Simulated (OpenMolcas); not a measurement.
# Lu²⁺ among point charges: CASSCF levels and susceptibility

Aim: the splitting of the states of Lu²⁺ in the field of 6 point charges, its lowest levels with spin-orbit coupling and its magnetic susceptibility.

The numbers are computed with OpenMolcas 26.06 (state-averaged CASSCF, spin-orbit coupling by RASSI with atomic mean-field integrals), except any that are marked as measured or tabulated.

1 further run of the same task is left out (it didn't finish).

**1. The atom as given**

| Property | Result |
| --- | --- |
| Species | Lu²⁺ (lutetium, Z = 71, 69 electrons) |
| Basis | ANO-RCC-VDZP [7s6p4d2f1g], 68 functions |
| Scalar Hamiltonian | DKH2, point nucleus |
| Inactive shells | 1s 2s 2p 3s 3p 3d 4s 4p 4d 4f 5s 5p |
| Active space | 1 electron in 5 orbitals (5d) |
| Some configurations of this space | 5d |
| Orbitals | optimised for each spin and parity, averaged over all roots |

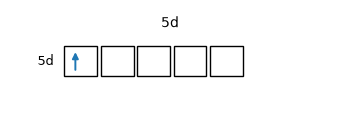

The shells outside the core, filled by Hund's rule for the drawing.

The ion sits among 6 point charges of -0.8 e arranged as a trigonal antiprism (D3d), 2.07 Å from the ion, with a polar angle of 49.8° against the regular 54.74°. The active orbitals were held to one l.

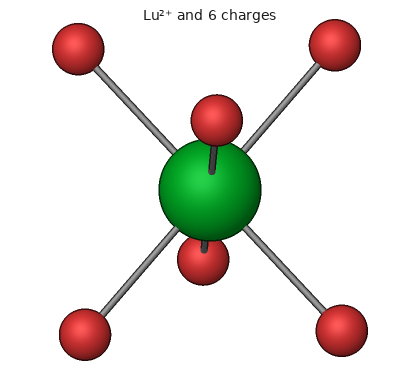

The ion and the point charges (red).

The work runs as a chain of OpenMolcas steps in one folder; each step below is one input file. Labels, J, g values, rates, χT and fits are worked out afterwards by a script from the matrices that RASSI stores. The input lists half of the charges; inversion (Group=XYZ) makes the rest.

**2. Basis and integrals**

Contents of a.inp:

```
&GATEWAY
Coord
1

Lu 0.0 0.0 0.0
Basis=ANO-RCC-VDZP
Group=XYZ
NoMove
AngMom=0.0 0.0 0.0
AMFI
XField
3 Angstrom 0
0.000000 1.581277 1.335838 -0.800000
1.369426 -0.790639 1.335838 -0.800000
1.369426 0.790639 -1.335838 -0.800000
&SEWARD
```

Command:

```
$ OMP_NUM_THREADS=1 MOLCAS_MEM=1689 MOLCAS_PROJECT=a pymolcas a.inp > a.log
```

What it wrote:

```text
Basis set label: LU.ANO-RCC...7S6P4D2F1G.

      Electronic valence basis set:
      ------------------
      Associated Effective Charge  71.000000 au
      Associated Actual Charge     71.000000 au
      Nuclear Model: Point charge

      Shell  nPrim  nBasis  Cartesian Spherical Contaminant
         s      25       7        X
         p      22       6        X
         d      15       4                 X
         f      11       2                 X
         g       4       1                 X
                  Relativistic Douglas-Kroll-Hess integrals:
                    - DKH order of Hamiltonian: 2
                    - DKH order of Properties : 0
                  Atomic mean-field integrals
```

**3. Reference wave functions, doublets of even parity, 5 roots**

Contents of a.inp:

```
&RASSCF
FileOrb=start.orb
Symmetry=1
Spin=2
nActEl=1 0 0
Inactive=15 19
Ras2=5 0
CIRoot=5 5 1
SDav=5
CIMx=300
Iter=120 100
PrWF=0.3
OrbListing=Nothing
MaxOrb=0
SupSym
1
20 4 5 6 7 8 10 11 12 13 14 16 17 18 19 20 23 24 25 26 27
0
>>> COPY $Project.JobIph JOB001
```

start.orb holds the contracted functions of the basis, ordered by shell, or the orbitals of the step before.

What it wrote, cut to the lines that bear on the results:

```text
[...]
      Number of active orbitals                  5
[...]
      Spin quantum number                      0.5
[...]
      Active orbitals                            5   0
[...]
      Number of CSFs                             5
      Number of root(s) required                 5
[...]
      Convergence after  8 iterations
[...]
      Natural orbitals and occupation numbers for root  1
      sym 1:   1.000000  -0.000000   0.000000  -0.000000  -0.000000
      Natural orbitals and occupation numbers for root  2
      sym 1:  -0.000000   1.000000   0.000000  -0.000000   0.000000
      Natural orbitals and occupation numbers for root  3
      sym 1:   0.000000   0.000000   1.000000   0.000000  -0.000000
::    RASSCF root number  1 Total energy: -14551.43881662
::    RASSCF root number  2 Total energy: -14551.43881661
::    RASSCF root number  3 Total energy: -14551.41568674
::    RASSCF root number  4 Total energy: -14551.34592921
::    RASSCF root number  5 Total energy: -14551.34592917
```

**4. State interaction with spin-orbit coupling**

Contents of a.inp:

```
&RASSI
NrOfJobIphs=1 5
1 2 3 4 5
IphNames
JOB001
EJob
SpinOrbit
DIPRint=1.0
SOCoupling=1000.0
Subsets=2
Property=9
'ANGMOM' 1 'ANGMOM' 2 'ANGMOM' 3 'MLTPL  1' 1 'MLTPL  1' 2 'MLTPL  1' 3
'AMFI' 1 'AMFI' 2 'AMFI' 3
SOProperty=3
'ANGMOM' 1 'ANGMOM' 2 'ANGMOM' 3
```

Command:

```
$ OMP_NUM_THREADS=1 MOLCAS_MEM=1689 MOLCAS_PROJECT=a pymolcas a.inp > a.log
```

What it wrote, cut to the lines that bear on the results:

```text
SPIN-FREE ENERGIES:
  (Shifted by EMIN (a.u.) =     -14551.4388166245)
 SF State       Relative EMIN(au)   Rel lowest level(eV)    D:o, cm**(-1)      L_eff
     1             0.0000000000        0.0000000000              0.0000         2.0
     2             0.0000000129        0.0000003506              0.0028         2.0
     3             0.0231298880        0.6293963157           5076.4236         2.0
     4             0.0928874189        2.5275954342          20386.4320         2.0
     5             0.0928874536        2.5275963772          20386.4396         2.0
     Dipole printing threshold changed to   1.00000000E+00
Eigenvalues of complex Hamiltonian:
   -----------------------------------
  (Shifted by EMIN (a.u.) =     -14551.4388166245)
 SO State       Relative EMIN(au)   Rel lowest level(eV)    D:o, cm**(-1)     J-value
     1            -0.0030194690        0.0000000000              0.0000         1.3
     2            -0.0030194690        0.0000000000              0.0000         1.3
     3             0.0024369512        0.1484767576           1197.5458         1.3
     4             0.0024369512        0.1484767576           1197.5458         1.3
     5             0.0230110753        0.7083271953           5713.0441         2.1
     6             0.0230110753        0.7083271953           5713.0441         2.1
     7             0.0922256291        2.5917511540          20903.8828         1.8
     8             0.0922256291        2.5917511540          20903.8828         1.8
     9             0.0942505869        2.6468530610          21348.3097         1.8
    10             0.0942505869        2.6468530610          21348.3097         1.8
Weights of the five most important spin-orbit-free states for each spin-orbit state.
[...]
```

These steps took 1.6 s in all on 1 thread of Arm Neoverse V2, shared host.

States without spin-orbit coupling:

```tsv
state	degeneracy	E (cm-1)	free-ion L (%)
2E	2	0	D (100)
2A1	1	5076	D (100)
2E	2	20386	D (100)
```

With spin-orbit coupling:

```
E (cm-1)  Degeneracy  Label  2S+1               g
     0.0           2   E3/2     2  0.00 0.00 1.02
    1198           2   E1/2     2  0.22 0.22 4.63
    5713           2   E1/2     2  1.87 1.90 1.90
   20904           2   E1/2     2  0.32 0.32 1.25
   21348           2   E3/2     2  0.00 0.00 3.00
```

Principal g values are given for doublets only; a zero marks a field direction without first-order Zeeman splitting.

Powder χT (cm³ K/mol): 0.03 at 2 K, 0.03 at 5 K, 0.04 at 10 K, 0.04 at 20 K, 0.05 at 50 K, 0.06 at 100 K, 0.07 at 150 K, 0.09 at 200 K, 0.10 at 250 K, 0.12 at 300 K.

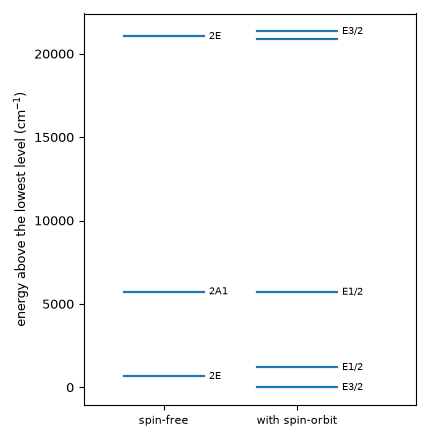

The states in the field without (left) and with (right) spin-orbit coupling.

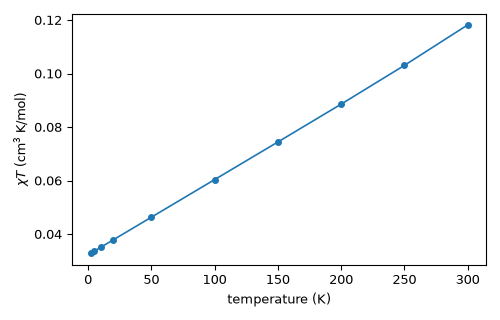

χT against temperature.

Orbitals of the lowest block (energies include the constant potential of the surroundings):

```tsv
shell	space	energy (hartree)	mean occupation	⟨r²⟩ (bohr²)
1s	inactive	-2334.2389	2.000	0.000479
2s	inactive	-401.9779	2.000	0.00783
2p	inactive	-354.6648	6.000	0.00642
3s	inactive	-92.7354	2.000	0.0514
3p	inactive	-78.1751	6.000	0.0518
3d	inactive	-60.0858	10.000	0.0434
4s	inactive	-19.0179	2.000	0.259
4p	inactive	-14.1252	6.000	0.293
4d	inactive	-7.5075	10.000	0.350
4f	inactive	-0.1779	14.000	0.633
5s	inactive	-2.0454	2.000	1.60
5p	inactive	-0.7871	6.000	2.21
5d	RAS2		1.000	10.3
```

**5. Summary of results**

```
                                            quantity                              value
                                              method                             CASSCF
                              spin-free ground state     2E, 2-fold in its orbital part
first state of the same spin within the active space                   2A1 at 5080 cm⁻¹
                                        lowest level  2-fold E3/2, g = 0.00, 0.00, 1.02
                                          next level                        1197.5 cm⁻¹
                                         χT at 300 K                     0.12 cm³ K/mol
                           effective moment at 300 K                            0.97 μB
```

What this shows: The spin-free ground state (2E) comes to 100 % from free-ion D terms and keeps the highest spin of the shell. χT at 300 K is 0.12, against 0.38 cm³ K/mol for the spin alone, so orbital moment lowers it. The free ion's ground configuration, as NIST lists it, lies outside this active space, so the lowest level here need not be the ground level. The field of point charges can differ much from that of real complexes. Point charges carry no covalency, so the field is a model and not that of real ligands.
